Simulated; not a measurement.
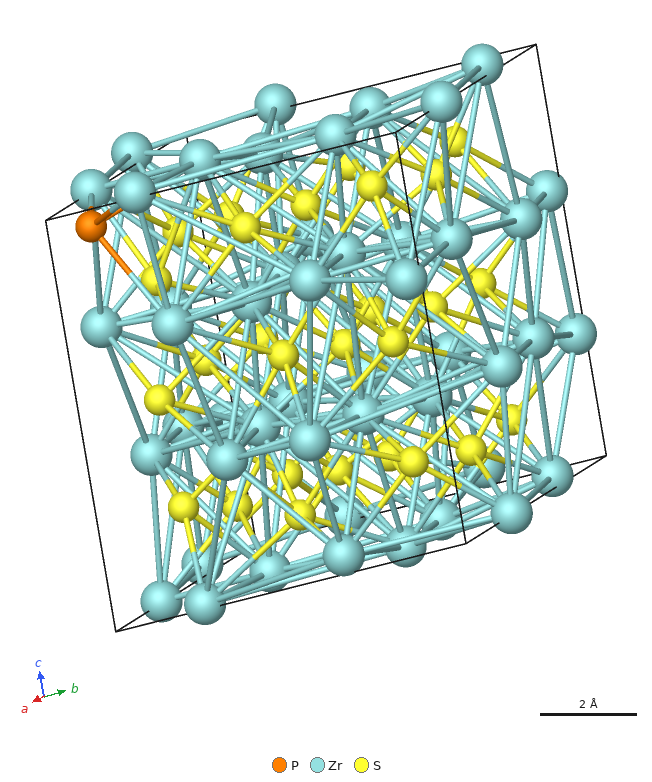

Figure 1. The structure as given in the input (ball-and-stick view of the cell of the calculation, seen slightly off an axis). An atom can appear more than once, as a periodic image.

# Run report: Zr26PS27, single-point calculation (part 1 of 2)

The run: single-point calculation of Zr26PS27 (defect cell, 54 atoms in the cell). Method and program: DFT PBE, scalar-relativistic, plane waves, PAW, spin-polarised.

The structure derives from an entry of the Crystallography Open Database.

## The input
```yaml
crystal:
  lattice:
    - [0.0, 7.875, 7.875]
    - [7.875, 0.0, 7.875]
    - [7.875, 7.875, 0.0]
  atoms:
    - { symbol: P, position: [-0.0582305187, 0.0971054556, -0.0480251524], spin: 0.01 }
    - { symbol: Zr, position: [0.0339952423, -0.0121878833, 0.3056151196], spin: 0.02 }
    - { symbol: Zr, position: [0.0198939459, -0.0304343042, 0.6538562] }
    - { symbol: Zr, position: [-0.0033645527, 0.2562733514, 0.0121494409], spin: 0.02 }
    - { symbol: Zr, position: [-0.0254811406, 0.3747897903, 0.3326145345], spin: 0.08 }
    - { symbol: Zr, position: [0.0126185271, 0.3045377255, 0.6837927547], spin: 0.01 }
    - { symbol: Zr, position: [-0.0188561124, 0.6520180221, 0.0424621594], spin: -0.01 }
    - { symbol: Zr, position: [0.0166364601, 0.6277761658, 0.3343142993], spin: 0.07 }
    - { symbol: Zr, position: [-0.027056195, 0.6846601369, 0.7013441489] }
    - { symbol: Zr, position: [0.3229469765, -0.0195779408, 0.0237140419] }
    - { symbol: Zr, position: [0.3070753674, -0.0141253411, 0.3537849105], spin: 0.01 }
    - { symbol: Zr, position: [0.3151414109, 0.0117455206, 0.6403933471], spin: 0.02 }
    - { symbol: Zr, position: [0.3594091482, 0.3515611153, -0.0494512953], spin: 0.02 }
    - { symbol: Zr, position: [0.3318960336, 0.299244361, 0.3513900311] }
    - { symbol: Zr, position: [0.3594029349, 0.3502593996, 0.6617729595], spin: -0.01 }
    - { symbol: Zr, position: [0.3696545196, 0.6739559632, -0.0060749813] }
    - { symbol: Zr, position: [0.3481658214, 0.6973773538, 0.2836904192], spin: 0.02 }
    - { symbol: Zr, position: [0.3140465725, 0.6734302203, 0.6566732607], spin: 0.01 }
    - { symbol: Zr, position: [0.7177259632, 0.0194431484, 0.0096189235], spin: 0.01 }
    - { symbol: Zr, position: [0.6140296719, 0.0160684453, 0.344477902], spin: 0.01 }
    - { symbol: Zr, position: [0.6962621469, -0.0259362176, 0.681736718], spin: 0.05 }
    - { symbol: Zr, position: [0.680261358, 0.3153331289, 0.0111835759] }
    - { symbol: Zr, position: [0.6653998998, 0.3482005238, 0.3535377571], spin: 0.01 }
    - { symbol: Zr, position: [0.6316216086, 0.3674019874, 0.644787654], spin: 0.01 }
    - { symbol: Zr, position: [0.6568316985, 0.687377188, -0.0128879749], spin: 0.01 }
    - { symbol: Zr, position: [0.6862465969, 0.6462698347, 0.3232277551] }
    - { symbol: Zr, position: [0.6725603525, 0.6656288046, 0.7088687933], spin: 0.01 }
    - { symbol: S, position: [0.1631162002, 0.1872649547, 0.1629294227] }
    - { symbol: S, position: [0.1405984675, 0.1733303756, 0.4920685296] }
    - { symbol: S, position: [0.213975688, 0.1704958073, 0.8052524103] }
    - { symbol: S, position: [0.1968148147, 0.4892057665, 0.1508663141], spin: 0.01 }
    - { symbol: S, position: [0.1800840821, 0.5005995844, 0.4985824826] }
    - { symbol: S, position: [0.1529269599, 0.4987561559, 0.8462683068] }
    - { symbol: S, position: [0.1525059482, 0.8221605828, 0.1578240738] }
    - { symbol: S, position: [0.1603259374, 0.8044519783, 0.4945013618] }
    - { symbol: S, position: [0.1784950691, 0.8088728855, 0.8428279052] }
    - { symbol: S, position: [0.4779074159, 0.1688047117, 0.1579059231] }
    - { symbol: S, position: [0.4994592143, 0.1604226858, 0.5186517783] }
    - { symbol: S, position: [0.5159424946, 0.1511330717, 0.8365718379] }
    - { symbol: S, position: [0.5010703473, 0.4713878084, 0.1856820679] }
    - { symbol: S, position: [0.4790284049, 0.539520324, 0.4714368914] }
    - { symbol: S, position: [0.5116350833, 0.512799887, 0.8231086382] }
    - { symbol: S, position: [0.5193090804, 0.8532962972, 0.1559455841] }
    - { symbol: S, position: [0.50597562, 0.8085617179, 0.5108688763] }
    - { symbol: S, position: [0.4856378522, 0.8721997958, 0.8144202503] }
    - { symbol: S, position: [0.7951782848, 0.1565235936, 0.2254951548] }
    - { symbol: S, position: [0.845238463, 0.1623012697, 0.495798217], spin: 0.01 }
    - { symbol: S, position: [0.8177810069, 0.1982137719, 0.7730900796] }
    - { symbol: S, position: [0.8351920221, 0.489354408, 0.1439572288] }
    - { symbol: S, position: [0.8167970582, 0.5097460995, 0.5239876599] }
    - { symbol: S, position: [0.8506009279, 0.4798826945, 0.8478059731] }
    - { symbol: S, position: [0.834089807, 0.823188329, 0.2015218623] }
    - { symbol: S, position: [0.8413827559, 0.827470803, 0.4941583815] }
    - { symbol: S, position: [0.830249378, 0.8375890143, 0.8681067648] }
magnetization:
  spin_polarized: true
basis:
  ecutwfc: 420
  fft_grid_basis: typed
kpoints:
  mp_grid: { grid: [1, 1, 1] }
hamiltonian:
  xc: pbe
  pseudopotentials: { kind: paw }
scf:
  occupations: { method: gaussian, width: 0.05 }
  n_extra_bands: 20
output:
  forces: true
  stress: false
  eigenvalues: true
  bader: false
  write_density: false
  volumetric_format: npy
  populations: true
  band_densities:
    - { e_range: [-0.25, 0.25] }
    - { e_range: [-1.2, 0.0] }
    - { e_range: [0.0, 1.2] }
    - { e_range: [-1.53, -1.46] }
    - { e_range: [-1.78, -1.71] }
    - { e_range: [-2.14, -2.06] }
    - { e_range: [-2.78, -2.3] }
  dos:
    e_range: [-30, 8]
    de: 0.02
    method: { smearing: { sigma: 0.03, scheme: gaussian } }
    projected: { site_lists: { P: [P], S: [S], Zr: [Zr] } }
checkpoint:
  read: start.run
  write: ck
  compress: false
  write_wavefunctions: false
  write_every: 100000
```

Run on 8 threads of Arm Neoverse V2, 24 GiB of memory available, shared host.

Run as:
```bash
dft run input.yaml --threads 8 --pin off --max-ram 16384MiB --backend cpu --events-out ev --progress --plain --runs-dir out
```

## Output
```
Warning: the band count 260 (scf.n_extra_bands) hosts the net moment |M| = 0.4000 μB (N_el = 479) but caps the reachable moment at 2·n_bands − N_el = 41.0000 μB, below the 294 bands that the automatic rule leaves for it — a moment growing past the seed, or the majority channel's smearing tail, pins there with fewer empty majority states than that count leaves; raise or omit scf.n_extra_bands unless the cap is intended
Warning: checkpoint.read: spin seed differs: saved ab4a26b1959c…, current ba700b111140…; the loaded state replaces the seed-built initial guess (but the starting_ns of a DFT+U solve that opens without the state's occupation matrices), so the run may converge into the producing seed's basin, or, where the symmetry group that follows from this deck's starting moments and starting_ns does not hold the saved magnetisation, lose that magnetisation at its first build. Where atoms have moved since the state was saved, this difference can also decide whether moments are moved with them. A self-consistent run of this deck without the state starts from its starting moments and, under a DFT+U term, its starting_ns
scf.n_extra_bands = 20 over 240 filled bands (N_el = 479.0): the run solves 260 bands
Engine: dft, aarch64-unknown-linux-gnu
Pseudopotentials: kind: paw
Pseudopotential: P, paw, valence charge 5, recommended cutoff 420 eV (normal), P.paw
Pseudopotential: Zr, paw, valence charge 12, recommended cutoff 420 eV (normal), Zr.paw
Pseudopotential: S, paw, valence charge 6, recommended cutoff 420 eV (normal), S.paw
Functional definition: PBE
  parameter kappa = 0.804
  parameter beta = 0.06672455060314922
  exchange = pbe_x(kappa = kappa, mu = beta*pi^2/3)
  correlation = pbe_c(beta = beta)
Crystal: 54 atoms, lattice volume = 976.746 Å³
Basis set: ecut = 420 eV, 19195 PW (Γ), exchange–correlation on 150×150×150 points (8 copies of the dense FFT grid, shifted against one another)
Bands: 260, of which v1, the nominal top of the filled ones, is band 240 counted from 1 (239 counted from 0)
Symmetry: 1 space group operations
Space group: P1 (ITA 1), of the structure as read, at distance tolerance 9.9e-5 Å
Magnetic group: BNS 1.1 (UNI 1), of the structure as read, at distance tolerance 9.9e-5 Å
k-points: 1
Non-local potential: P, projectors of the file, l = 0: 2, l = 1: 2, l = 2: 2
Non-local potential: Zr, projectors of the file, l = 0: 3, l = 1: 2, l = 2: 2, l = 3: 2
Non-local potential: S, projectors of the file, l = 0: 2, l = 1: 2, l = 2: 2
PAW form: soft (Blöchl's): semilocal exchange-correlation on the pseudo side does not see the compensation charge
PAW one-centre angular grid: P, 110 points (default); XC on 64 Gauss nodes
PAW one-centre angular grid: Zr, 590 points (default); XC on 64 Gauss nodes
PAW one-centre angular grid: S, 110 points (default); XC on 64 Gauss nodes
Initial density: read from a saved state, or passed on in memory by an earlier SCF of this step, an earlier step, the calling program or the single point that the run made first
Stability of the state it starts from, as read at its close in the collinear treatment: not read negative (Ritz values of 1 − χ₀K, real part plus size of imaginary part, from 0.24 to 0.30, by its mixing steps under no symmetry); its run was given moments
Starting moments: Σ|m| = 0.44 μB on 22 of 54 sites; this step starts from the density that it was given
Initial wavefunctions: pseudopotential atomic-orbital guess
Functional: x = pbe(κ = 0.804, μ = 0.2195149727645171), c = pbe(β = 0.06672455060314922)
iter 1 solved again at ethr=5.02e-7 eV; its pass at ethr=3.10e-3 eV (dr2=2.40e-3 eV) is discarded
SCF iter   1: F=—  HF=-133965.542952 eV  |F-HF|=—  |Δ(HF+E_count)|=         —  Δρ=1.50e-6 (↑7.03e-7 ↓1.50e-6)  dr2=7.10e-8  dr2_m=3.35e-9  M=0.833 μB ∫|m|=1.110 μB  β_m=0.30  ethr=5.02e-7  ⟨swp⟩=4.0  Hψ=3419  notcnv=0
eigensolver tolerance schedule: the retry pair's looser diagonalisation over-reported the residual by 33858.66 of it (diagonalisation noise at an unbounded share of the residual, at the tolerance the schedule requests for it); recorded, not acted on — ethr = c·dr2/N_el stays at c = 1.0e-1
preconditioner: auto → Resta (q_TF=auto, 2.423 Å⁻¹)  ε∞=9.1  [insulator: Δε(μ)=0.098 eV  Ē_g=6.859 eV  σ=0.050 eV  W_gap=0.83  n_scr=258 (ndim 8)  ℏωp=19.6 eV  f_vac=0.000  D(μ)=8.68/eV (n_scr^D=26)  ε∞_Penn≈9.1]
spin=Collinear: Resta preconditioning applied to the charge; magnetization (m = ρ↑ − ρ↓) channel mixes plain (no charge-response kernel on spin).
SCF iter   2: F=—  HF=-133965.544820 eV  |F-HF|=—  |Δ(HF+E_count)|=   1.87e-3  Δρ=5.14e-7 (↑3.55e-7 ↓5.14e-7)  dr2=2.54e-8  dr2_m=1.49e-10  M=0.833 μB ∫|m|=1.110 μB  β_m=0.25  ethr=1.48e-11  ⟨swp⟩=5.0  Hψ=2327  notcnv=0
SCF iter   3: F=-133965.544820 eV  HF=-133965.544820 eV  |F-HF|=6.37e-9  |Δ(HF+E_count)|=   1.83e-9  Δρ=3.38e-7 (↑2.12e-7 ↓3.38e-7)  dr2=7.45e-9  dr2_m=9.08e-11  M=0.833 μB ∫|m|=1.110 μB  ethr=5.30e-12  ⟨swp⟩=1.0  Hψ=1067  notcnv=0
SCF 1 converged in 3 iterations: F = -133965.544820 eV  dr2 = 7.45e-9
  greatest PAW one-centre occupation: 0.996 electrons in one spin orbital (limit 2), on the Zr atom at site 4 (counted from 0), in its partial waves of l = 0
NSCF: frozen V_eff on 1 k-points
SCF converged after 3 iterations
Magnetization: 0.8335 μB (239.9167 up, 239.0833 down)
Absolute magnetization: 1.1183 μB (∫|ρ↑−ρ↓|, with the PAW one-centre terms)
Spin contamination: 0.0128 ħ² per cell (⟨S²⟩ above its minimum at these occupations)
Per-site moments (μB) at R_I (Å): [(0.009360207120528105, 1.0185023887493339), (0.015536489532604983, 1.0340335646963328), (0.0012314701185190814, 1.058846654446091), (0.01512746476115227, 1.0429265826333576), (0.07617135571488078, 1.0682450003132968), (0.014360029923699755, 1.0381127641099193), (-0.013513821357654334, 1.0321728657674727), (0.06649430047821356, 1.0451970359367324), (0.000321045036822912, 1.0390554497071598), (0.0015424415539115573, 1.0573906404089926), (0.011442700855277679, 1.0642839412833536), (0.023586437999924225, 1.050543540793218), (0.024090917274687346, 1.0273324914685942), (0.0008172534602260363, 1.0445807742550954), (-0.0060959407595900595, 1.029359825511862), (-0.0016543924235647974, 1.0431725540912573), (0.017515484494566542, 1.0432179347947241), (0.01035853311819069, 1.0337672637494697), (0.009437570025047602, 1.0257291210673354), (0.009023902068340951, 1.050970228492578), (0.052489728161180055, 1.0509763817910525), (0.0004688890938546085, 1.0765162526975733), (0.011297615597275467, 1.0289361009448015), (0.0062398111237258885, 1.03158176044079), (0.012051706602399008, 1.0708547910631994), (-2.685862643453265e-5, 1.0464643011618437), (0.011554298935966212, 1.038028711445318), (0.0033326104399764435, 1.084059857354081), (0.001025785390594272, 1.0445807742550954), (0.0009802545689942556, 1.0429265826333576), (0.005126975068485559, 1.0548059844374138), (0.00039060296548990177, 1.0778207165075882), (-0.00016226678983001996, 1.03711177369411), (0.0008013989171571195, 1.0340335646963328), (0.0015672657985289387, 1.0337672637494697), (0.0030982890125161216, 1.0575423827745702), (0.0014349105876735515, 1.0533914857849), (0.0010154448283067315, 1.0571146470055919), (0.0011554641492452305, 1.0404550388291323), (0.0004003845648439715, 1.0755234741182194), (0.0026658895767098074, 1.0289361009448015), (0.0019804370782896177, 1.0273324914685942), (0.0006571416633179202, 1.0756541818940566), (0.0009512400213840244, 1.050970228492578), (0.002325975807915617, 1.0431725540912573), (0.0006523148835711086, 1.0464355628444975), (0.012496805040765153, 1.0560612708552595), (0.0035546190655626818, 1.0185023887493339), (0.0010637797653664024, 1.0321728657674727), (0.0015811499887591041, 1.058996149459859), (-0.0003273161476723641, 1.0411500564935332), (-0.0006612364251194044, 1.0345644440389938), (0.00274340962567377, 1.0942717192881197), (0.0018658504596282194, 1.041967267983593)]
Free energy (F): -133965.544820 eV
Harris-Foulkes:  -133965.544820 eV  (|F-HF|=6.37e-9)
Internal energy: -133965.533976 eV  (E = F + TS)
E sigma→0 (E₀):  -133965.539398 eV
Entropy (-TS):   -0.010844 eV (-0.201 meV/atom)
Fermi energy:    13.983046 eV
--- Per-component energies (eV) ---
  E_band       = -1917.327556
  E_kinetic    = 11742.055635
  E_local      = -19342.901027  (includes V_loc(G=0)·N_el)
  E_nonlocal   = 2865.282530
  E_hartree    = 6260.030431
  E_xc         = -6948.880757
  E_vxc        = -7472.563532  (∫ρ·V_xc dr)
  E_paw        = -93583.612767  (= ΣΔE_a)
  E_vpaw       = -2229.266186  (= ΣTr[D̂ρ^β])
  E_aug_tail   = 0.000692  (compensation charges beyond the density's cutoff)
  E_ewald      = -34957.508712
  E_smearing   = -0.010844  (= −TS)
  E_closure    = 0.000000  (closes the sum)
  Σ components = -133965.544820   (vs F -133965.544820, Δ=0.00e0)
```

Time and hardware: the run behind this (54 atoms in its input, 3 SCF iterations) needed 16 s of wall time on 8 threads of Arm Neoverse V2. The machine was shared with other jobs. The program was a development build.
